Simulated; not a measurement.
Geometry relaxation, with input and output: Pt

- system: Pt (1 atom in the cell)
- method: DFT r2SCAN, scalar-relativistic, plane waves, PAW, no spin polarisation

The structure was made by swapping elements on the sites of another compound; it need not be a known phase. It belongs to a series of runs on one base structure; here: Au -> Pt on all its sites, cell and atoms relaxed. Figures and captions count atoms from 1; the log counts them from 0 in places.

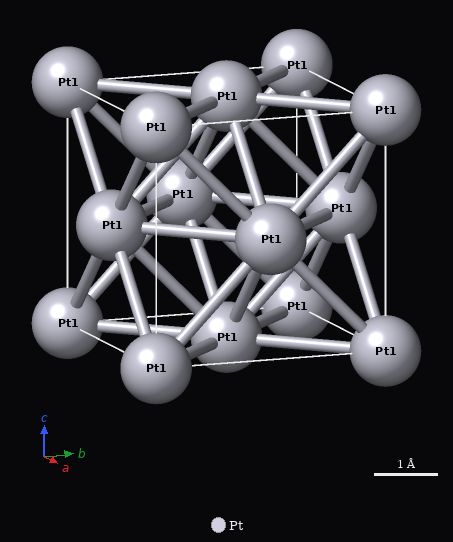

Figure 1. The starting structure (ball-and-stick view of the cell 4 times as large as that of the calculation, set on its symmetry axes, seen slightly off an axis; atoms are numbered from 1 in the order of the input). An atom can appear more than once, as a periodic image. Near neighbours in the periodic cell (some may lie outside the picture): Pt has 12 Pt at 2.78 Å.

## Summary

- outcome: converged
- space group (tolerance 0.01 Å): Fm-3m (225)
- electrons treated: 18
- free energy: −12536.7881 eV
- Fermi energy: 22.704 eV
- gap on the k-point mesh: none (metallic)
- pressure: −0.01 GPa
- final volume: 15.29 Å³
- largest force (length of the vector) at the end: under 0.001 eV/Å
- final cell: a = 2.786 Å, b = 2.786 Å, c = 2.786 Å, α = 60.00°, β = 60.00°, γ = 60.00°
- hardware: 1 thread of Arm Neoverse V2, 24 GiB of memory available, shared host
- wall time: 25 s
- peak memory: 0.39 GiB

## Remarks

Spin–orbit coupling is left out, which matters for Pt.

## The input
```yaml
crystal:
  lattice:
    - [0.0, 1.9685326026, 1.9685326026]
    - [1.9685326026, 0.0, 1.9685326026]
    - [1.9685326026, 1.9685326026, 0.0]
  atoms:
    - { symbol: Pt, position: [0.0, 0.0, 0.0] }
basis:
  ecutwfc: 500
kpoints:
  mp_grid: { grid: [18, 18, 18] }
hamiltonian:
  xc: r2scan
scf:
  occupations: { method: gaussian, width: 0.1 }
output:
  forces: true
  stress: true
  eigenvalues: true
  write_density: true
  write_potential: true
  elf: true
  volumetric_format: npy
relax:
  adjacent_minimum: "off"
  f_tol: 0.01
  max_steps: 60
  cell: { stress_tol: 0.1 }
```

Launched with:
```bash
dft run input.yaml --threads 1 --pin off --max-ram 2560MiB --backend cpu --events-out ev --progress --plain --runs-dir out
```

## What the program printed
```
Engine: dft, aarch64-unknown-linux-gnu
Pseudopotentials: kind: paw
Pseudopotential: Pt, paw, valence charge 18, recommended cutoff 500 eV (meta_gga), Pt.paw
Functional definition: r2SCAN
  parameter k0 = 0.174
  parameter k1 = 0.065
  parameter a1 = 4.9479
  exchange = r2scan_x(k0 = k0, k1 = k1, a1 = a1)
  correlation = r2scan_c
Crystal: 1 atoms, lattice volume = 15.257 Å³
Basis set: ecut = 500 eV, 387 PW (Γ), exchange–correlation on 96×96×96 points (64 copies of the dense FFT grid, shifted against one another)
Bands: 13, of which v1, the nominal top of the filled ones, is band 9 counted from 1 (8 counted from 0)
Symmetry: 48 space group operations
Space group: Fm-3m (ITA 225), of the structure as read, at distance tolerance 2.5e-5 Å
k-points: 195 of 5832
Non-local potential: Pt, projectors of the file, l = 0: 3, l = 1: 2, l = 2: 2, l = 3: 1
PAW form: soft (Blöchl's): semilocal exchange-correlation on the pseudo side does not see the compensation charge
PAW frozen core: Pt, regenerated for the run's functional (the file was generated under x = pbe(κ = 0.804, μ = 0.2195149727645171), c = pbe(β = 0.06672455060314922))
PAW one-centre angular grid: Pt, 590 points (default); XC on 160 Gauss nodes
Initial density: superposition of atomic densities (neutral atoms: chi_scale 0, normalization atom), corrected by the library's trained network
Initial wavefunctions: pseudopotential atomic-orbital guess
Functional: x = r2scan, c = r2scan; τ floored in thin density (d = 2e-4 eV/Å³)
SCF iter   1: F=—  HF=-12536.783254 eV  |F-HF|=—  |Δ(HF+E_count)|=         —  Δρ=1.37e-2  dr2=2.18e-2  dr2_τ=1.11e-2  ethr=1.77e-3  ⟨swp⟩=5.0  Hψ=13784  notcnv=0
preconditioner: auto → none  [metal: Δε(μ)=0.008 eV  Ē_g=14.758 eV  σ=0.100 eV  W_gap=0.05  n_scr=8 (ndim 8)  ℏωp=30.1 eV  f_vac=0.000  D(μ)=2.04/eV (n_scr^D=26)  sad-step TF]
SCF iter   2: F=—  HF=-12536.787560 eV  |F-HF|=—  |Δ(HF+E_count)|=   4.31e-3  Δρ=6.44e-3  dr2=4.04e-3  dr2_τ=6.51e-4  ethr=1.21e-4  ⟨swp⟩=2.0  Hψ=4487  notcnv=0
SCF iter   3: F=—  HF=-12536.787972 eV  |F-HF|=—  |Δ(HF+E_count)|=   4.12e-4  Δρ=1.20e-3  dr2=1.30e-4  dr2_τ=8.18e-6  ethr=2.25e-5  ⟨swp⟩=2.1  Hψ=3350  notcnv=0
SCF iter   4: F=—  HF=-12536.788027 eV  |F-HF|=—  |Δ(HF+E_count)|=   5.42e-5  Δρ=2.19e-4  dr2=5.94e-6  dr2_τ=6.50e-7  ethr=7.23e-7  ⟨swp⟩=2.0  Hψ=3493  notcnv=0
SCF iter   5: F=—  HF=-12536.788029 eV  |F-HF|=—  |Δ(HF+E_count)|=   2.79e-6  Δρ=4.17e-5  dr2=1.36e-7  dr2_τ=1.57e-8  ethr=3.30e-8  ⟨swp⟩=2.8  Hψ=4366  notcnv=0
SCF iter   6: F=-12536.788029 eV  HF=-12536.788029 eV  |F-HF|=9.46e-9  |Δ(HF+E_count)|=   9.27e-8  Δρ=2.01e-5  dr2=3.27e-8  dr2_τ=2.58e-9  ethr=5.56e-10  ⟨swp⟩=7.7  Hψ=14645  notcnv=0
SCF 1 converged in 6 iterations: F = -12536.788029 eV  dr2 = 3.27e-8
  greatest PAW one-centre occupation: 1.000 electrons in one spin orbital (limit 2), on the Pt atom at site 0 (counted from 0), in its partial waves of l = 0
relax step   1: F+E_penalty+E_count = -12536.78802943 eV  Δ(F+E_penalty+E_count) = +0.000e0 eV  max|allowed force component| = 0.000e0 eV/Å  Δτ_max = 0.0000 Å  P = +0.650 GPa  Ω = 15.257 Å³  (6 SCF iters, dr2 threshold 1.00e-7 eV, accepted)
Crystal: 1 atoms, lattice volume = 15.359 Å³
Initial density: handed on by an earlier stage of this run
Initial wavefunctions: those handed on with the density
iter 1 solved again at ethr=4.66e-7 eV; its pass at ethr=3.10e-3 eV (dr2=8.38e-5 eV) is discarded
SCF iter   1: F=—  HF=-12536.786213 eV  |F-HF|=—  |Δ(HF+E_count)|=         —  Δρ=8.24e-4  dr2=1.01e-4  dr2_τ=1.64e-3  ethr=4.66e-7  ⟨swp⟩=2.0  Hψ=16562  notcnv=0
preconditioner: auto → none  [metal: Δε(μ)=0.003 eV  Ē_g=14.644 eV  σ=0.100 eV  W_gap=0.02  n_scr=8 (ndim 8)  ℏωp=30.0 eV  f_vac=0.000  D(μ)=2.07/eV (n_scr^D=26)]
SCF iter   2: F=—  HF=-12536.787834 eV  |F-HF|=—  |Δ(HF+E_count)|=   1.62e-3  Δρ=6.66e-4  dr2=5.99e-5  dr2_τ=1.45e-5  ethr=4.66e-7  ⟨swp⟩=2.0  Hψ=3950  notcnv=0
SCF iter   3: F=—  HF=-12536.787816 eV  |F-HF|=—  |Δ(HF+E_count)|=   1.80e-5  Δρ=2.62e-4  dr2=7.28e-6  dr2_τ=1.03e-6  ethr=3.33e-7  ⟨swp⟩=2.4  Hψ=3607  notcnv=0
SCF iter   4: F=—  HF=-12536.787815 eV  |F-HF|=—  |Δ(HF+E_count)|=   5.64e-7  Δρ=1.20e-4  dr2=2.31e-6  dr2_τ=1.61e-7  ethr=4.04e-8  ⟨swp⟩=2.0  Hψ=4009  notcnv=0
SCF iter   5: F=—  HF=-12536.787815 eV  |F-HF|=—  |Δ(HF+E_count)|=   4.83e-7  Δρ=6.02e-5  dr2=5.73e-7  dr2_τ=1.98e-8  ethr=1.28e-8  ⟨swp⟩=1.4  Hψ=2880  notcnv=0
SCF iter   6: F=-12536.787814 eV  HF=-12536.787814 eV  |F-HF|=6.74e-8  |Δ(HF+E_count)|=   1.29e-7  Δρ=2.48e-5  dr2=9.74e-8  dr2_τ=4.53e-9  ethr=5.56e-10  ⟨swp⟩=5.5  Hψ=14005  notcnv=0
SCF 2 converged in 6 iterations: F = -12536.787814 eV  dr2 = 9.74e-8
relax step   2: F+E_penalty+E_count = -12536.78781441 eV  Δ(F+E_penalty+E_count) = +2.150e-4 eV  max|allowed force component| = 0.000e0 eV/Å  Δτ_max = 0.0000 Å  P = -1.163 GPa  Ω = 15.359 Å³  energy of the carried Pulay correction = -4.622e-5 eV  (6 SCF iters, dr2 threshold 1.00e-7 eV, rejected (line search))
Crystal: 1 atoms, lattice volume = 15.293 Å³
iter 1 solved again at ethr=1.73e-7 eV; its pass at ethr=3.10e-3 eV (dr2=3.11e-5 eV) is discarded
SCF iter   1: F=—  HF=-12536.787431 eV  |F-HF|=—  |Δ(HF+E_count)|=         —  Δρ=4.99e-4  dr2=3.60e-5  dr2_τ=6.77e-4  ethr=1.73e-7  ⟨swp⟩=2.0  Hψ=16403  notcnv=0
preconditioner: auto → none  [metal: Δε(μ)=0.004 eV  Ē_g=14.696 eV  σ=0.100 eV  W_gap=0.02  n_scr=8 (ndim 8)  ℏωp=30.0 eV  f_vac=0.000  D(μ)=2.06/eV (n_scr^D=26)]
SCF iter   2: F=—  HF=-12536.788096 eV  |F-HF|=—  |Δ(HF+E_count)|=   6.65e-4  Δρ=4.01e-4  dr2=2.16e-5  dr2_τ=5.14e-6  ethr=1.73e-7  ⟨swp⟩=2.0  Hψ=3952  notcnv=0
SCF iter   3: F=—  HF=-12536.788087 eV  |F-HF|=—  |Δ(HF+E_count)|=   8.47e-6  Δρ=1.60e-4  dr2=2.67e-6  dr2_τ=3.77e-7  ethr=1.20e-7  ⟨swp⟩=2.3  Hψ=3608  notcnv=0
SCF iter   4: F=—  HF=-12536.788081 eV  |F-HF|=—  |Δ(HF+E_count)|=   5.96e-6  Δρ=7.31e-5  dr2=8.41e-7  dr2_τ=5.72e-8  ethr=1.48e-8  ⟨swp⟩=2.0  Hψ=4002  notcnv=0
SCF iter   5: F=—  HF=-12536.788086 eV  |F-HF|=—  |Δ(HF+E_count)|=   4.87e-6  Δρ=3.53e-5  dr2=1.96e-7  dr2_τ=6.70e-9  ethr=4.67e-9  ⟨swp⟩=1.7  Hψ=3125  notcnv=0
SCF iter   6: F=—  HF=-12536.788086 eV  |F-HF|=—  |Δ(HF+E_count)|=   4.40e-8  Δρ=1.44e-5  dr2=3.25e-8  dr2_τ=1.49e-9  ethr=1.09e-9  ⟨swp⟩=2.0  Hψ=3435  notcnv=0
SCF iter   7: F=—  HF=-12536.788086 eV  |F-HF|=—  |Δ(HF+E_count)|=   7.37e-9  Δρ=6.52e-6  dr2=6.62e-9  dr2_τ=3.74e-10  ethr=1.80e-10  ⟨swp⟩=1.6  Hψ=3104  notcnv=0
SCF iter   8: F=—  HF=-12536.788086 eV  |F-HF|=—  |Δ(HF+E_count)|=   1.79e-9  Δρ=1.86e-6  dr2=5.41e-10  dr2_τ=3.16e-11  ethr=3.68e-11  ⟨swp⟩=2.4  Hψ=3534  notcnv=0
SCF iter   9: F=-12536.788086 eV  HF=-12536.788086 eV  |F-HF|=2.55e-11  |Δ(HF+E_count)|=  1.51e-10  Δρ=3.98e-7  dr2=2.43e-11  dr2_τ=1.47e-12  ethr=1.00e-12  ⟨swp⟩=4.1  Hψ=11829  notcnv=0
SCF 3 converged in 9 iterations: F = -12536.788086 eV  dr2 = 2.43e-11
relax step   3: F+E_penalty+E_count = -12536.78808621 eV  Δ(F+E_penalty+E_count) = -5.678e-5 eV  max|allowed force component| = 0.000e0 eV/Å  Δτ_max = 0.0000 Å  P = -0.007 GPa  Ω = 15.293 Å³  energy of the carried Pulay correction = -1.653e-5 eV  (9 SCF iters, accepted)
Initial wavefunctions: pseudopotential atomic-orbital guess (no wavefunctions were taken with the density)
iter 1 solved again at ethr=1.96e-9 eV; its pass at ethr=3.10e-3 eV (dr2=3.53e-7 eV) is discarded
SCF iter   1: F=—  HF=-12536.788101 eV  |F-HF|=—  |Δ(HF+E_count)|=         —  Δρ=5.97e-6  dr2=7.04e-10  dr2_τ=8.19e-9  ethr=1.96e-9  ⟨swp⟩=3.7  Hψ=21908  notcnv=0
preconditioner: auto → none  [metal: Δε(μ)=0.011 eV  Ē_g=14.708 eV  σ=0.100 eV  W_gap=0.06  n_scr=8 (ndim 8)  ℏωp=30.0 eV  f_vac=0.000  D(μ)=2.05/eV (n_scr^D=26)]
SCF iter   2: F=—  HF=-12536.788101 eV  |F-HF|=—  |Δ(HF+E_count)|=   1.39e-7  Δρ=2.85e-6  dr2=1.41e-10  dr2_τ=2.05e-10  ethr=3.91e-12  ⟨swp⟩=2.3  Hψ=3965  notcnv=0
SCF iter   3: F=-12536.788101 eV  HF=-12536.788101 eV  |F-HF|=5.46e-12  |Δ(HF+E_count)|=  2.31e-10  Δρ=4.03e-7  dr2=9.65e-12  dr2_τ=7.98e-12  ethr=1.00e-12  ⟨swp⟩=6.0  Hψ=11936  notcnv=0
SCF 4 converged in 3 iterations: F = -12536.788101 eV  dr2 = 9.65e-12
relax step   4: F+E_penalty+E_count = -12536.78810130 eV  Δ(F+E_penalty+E_count) = -1.508e-5 eV  max|allowed force component| = 0.000e0 eV/Å  Δτ_max = 0.0000 Å  P = -0.006 GPa  Ω = 15.293 Å³  stress off target by 5.59e-3 GPa  SCF on the basis re-selected at this cell (its energy is not comparable with the rows above)  (3 SCF iters)
```

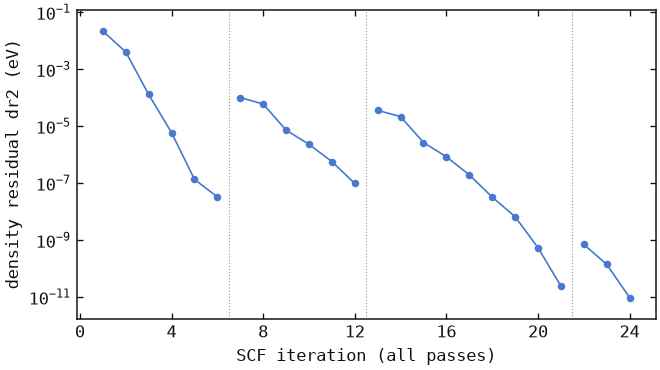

Figure 2. Convergence of the self-consistent field: density residual dr2 against the SCF iteration. The dotted lines part the SCF passes of the relaxation: geometry steps, rejected trials and re-solves on a re-selected basis. The passes take 6, 6, 9 and 3 iterations.

```
basis re-selected at this cell: Δ(F+E_penalty+E_count) = -1.508e-5 eV, ΔP = +0.001 GPa vs the last step (what re-selecting the basis moved, of the pressure what is left beyond the Pulay correction that the steps carried, after the strain that the cell walked since its last selection, with what the two solves' SCF thresholds leave and, on support functions, any second-order correction that the steps lacked; it is no measure of the basis error at this ecutwfc). This SCF's stress stands 5.59e-3 GPa from its target on what of the cell is left free (relax.cell.stress_tol is 1.00e-1 GPa) and its largest allowed force component is 0.00e0 eV/Å (relax.f_tol is 1.00e-2 eV/Å): within both
SCF converged after 3 iterations
Free energy (F): -12536.788101 eV
Harris-Foulkes:  -12536.788101 eV  (|F-HF|=5.46e-12)
Internal energy: -12536.777829 eV  (E = F + TS)
E sigma→0 (E₀):  -12536.782965 eV
Entropy (-TS):   -0.010272 eV (-10.272 meV/atom)
Fermi energy:    22.704209 eV
--- Per-component energies (eV) ---
  E_band       = -153.606435
  E_kinetic    = 637.887777
  E_local      = -1484.199044  (includes V_loc(G=0)·N_el)
  E_nonlocal   = 202.032064
  E_hartree    = 552.192891
  E_xc         = -250.193354
  E_vxc        = -337.642144  (∫ρ·V_xc dr)
  E_paw        = -9479.869910  (= ΣΔE_a)
  E_vpaw       = -297.639386  (= ΣTr[D̂ρ^β])
  E_aug_tail   = 0.000152  (compensation charges beyond the density's cutoff)
  E_vtau       = 21.568233  (kinetic-family band-sum trace: ∫τ·v_τ [+ j·A + Jᵃ·Aᵃ] dr)
  E_ewald      = -2714.396910
  E_core_change = -0.231494  (= ΣΔE_core)
  E_smearing   = -0.010272  (= −TS)
  E_closure    = 0.000000  (closes the sum)
  Σ components = -12536.788101   (vs F -12536.788101, Δ=0.00e0)
--- Forces (eV/Å), atoms counted from 1 ---
  atom   1  Pt    -0.00000000     0.00000000    -0.00000000
  max |Σ_I F_I| component: 9.53e-31 eV/Å
--- Stress (GPa, compression-positive) ---
       -0.005588      -0.000000      -0.000000
       -0.000000      -0.005588      -0.000000
       -0.000000      -0.000000      -0.005588
  P = ⅓ Tr σ = -0.0056 GPa (-0.056 kbar)
--- Band table (eV; the first three rows and the last of 195) ---
  k-point 0: bands = ["-77.8033", "-31.1861", "-31.1861", "-31.1861", "12.3870", "18.8666", "18.8666", "18.8666", "20.9816", "20.9816", "38.0854", "43.1672", "43.1672"]
  k-point 1: bands = ["-77.8022", "-31.2010", "-31.1882", "-31.1882", "12.5157", "18.8104", "18.9175", "18.9175", "20.9539", "20.9539", "38.2797", "42.5110", "43.3578"]
  k-point 2: bands = ["-77.7992", "-31.2440", "-31.1944", "-31.1944", "12.8894", "18.6668", "19.0502", "19.0502", "20.8958", "20.8958", "38.8067", "41.1007", "43.9117"]
  k-point 194: bands = ["-77.7562", "-31.5323", "-31.4843", "-31.3723", "16.9312", "17.6659", "18.5821", "20.7238", "23.2148", "30.1923", "30.6035", "32.0397", "35.2767"]
--- Relaxed structure (3 steps of the walk, 2 accepted, 1 SCFs on fresh bases) ---
  F+E_penalty+E_count = -12536.78810130 eV   max|allowed force component| = 0.000e0 eV/Å   (the final SCF, on the basis selected at the relaxed cell)
  cell:  # Å, volume = 15.2932 Å³
    - [-2.547686016447795e-35, 1.9701066724194154, 1.9701066724194154]
    - [1.9701066724194154, -2.2690328583988175e-35, 1.9701066724194154]
    - [1.9701066724194154, 1.9701066724194154, -1.3136506022308944e-35]
  atoms:
    - { symbol: Pt, position: [0.0, 0.0, 0.0] }
```

## Trajectory as extended XYZ (Å, eV, eV/Å), 4 frames, from step=1 to step=4
```
1
Lattice="0.0000 1.9685 1.9685 1.9685 0.0000 1.9685 1.9685 1.9685 0.0000" Properties=species:S:1:pos:R:3:forces:R:3 step=1 energy=-12536.78803 pressure_GPa=0.65
Pt    0.0000    0.0000    0.0000    0.0000   0.0000   0.0000
1
Lattice="0.0000 1.9729 1.9729 1.9729 0.0000 1.9729 1.9729 1.9729 0.0000" Properties=species:S:1:pos:R:3:forces:R:3 step=2 energy=-12536.78781 pressure_GPa=-1.16 accepted=F
Pt    0.0000    0.0000    0.0000    0.0000   0.0000   0.0000
1
Lattice="0.0000 1.9701 1.9701 1.9701 0.0000 1.9701 1.9701 1.9701 0.0000" Properties=species:S:1:pos:R:3:forces:R:3 step=3 energy=-12536.78809 pressure_GPa=-0.01
Pt    0.0000    0.0000    0.0000    0.0000   0.0000   0.0000
1
Lattice="0.0000 1.9701 1.9701 1.9701 0.0000 1.9701 1.9701 1.9701 0.0000" Properties=species:S:1:pos:R:3:forces:R:3 step=4 energy=-12536.78810 pressure_GPa=-0.01
Pt    0.0000    0.0000    0.0000    0.0000   0.0000   0.0000
```

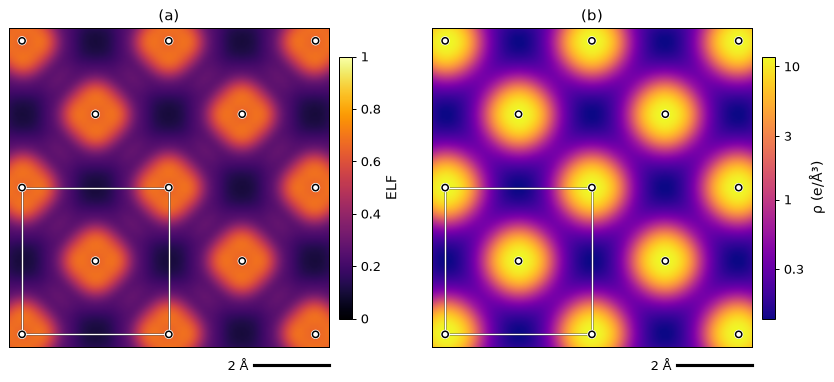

Figure 3. (a) electron localisation function; (b) valence charge density (pseudo) on the (100) plane of the conventional cell. Circles mark the nuclei in the plane (Pt). Pt–Pt (2.79 Å): the density is about 0.36 e/Å³ at the midpoint; the ELF is about 0.30 at the midpoint; no shared electron pair. Away from the nuclei the density in this plane falls to 0.13 e/Å³ at its lowest. The strong features right at Pt lie inside the PAW spheres (semicore, d or f shells) and say nothing about bonding. The fields are those of the smooth PAW valence density.

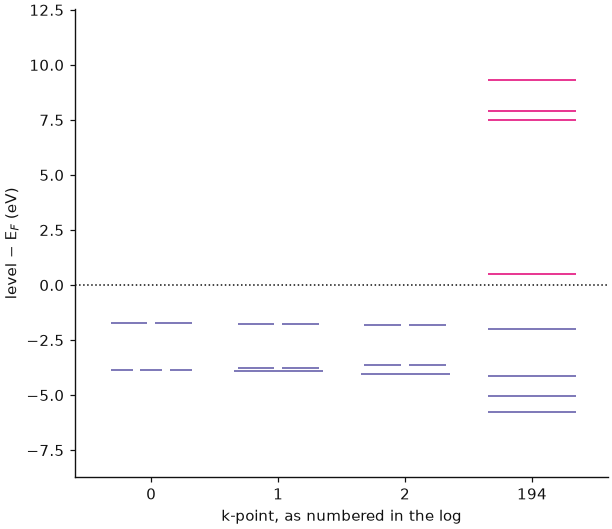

Figure 4. Kohn–Sham levels near the Fermi level (dotted) at the few k-points that the log prints; levels within 0.02 eV of each other stand side by side. The system is metallic on the full mesh.
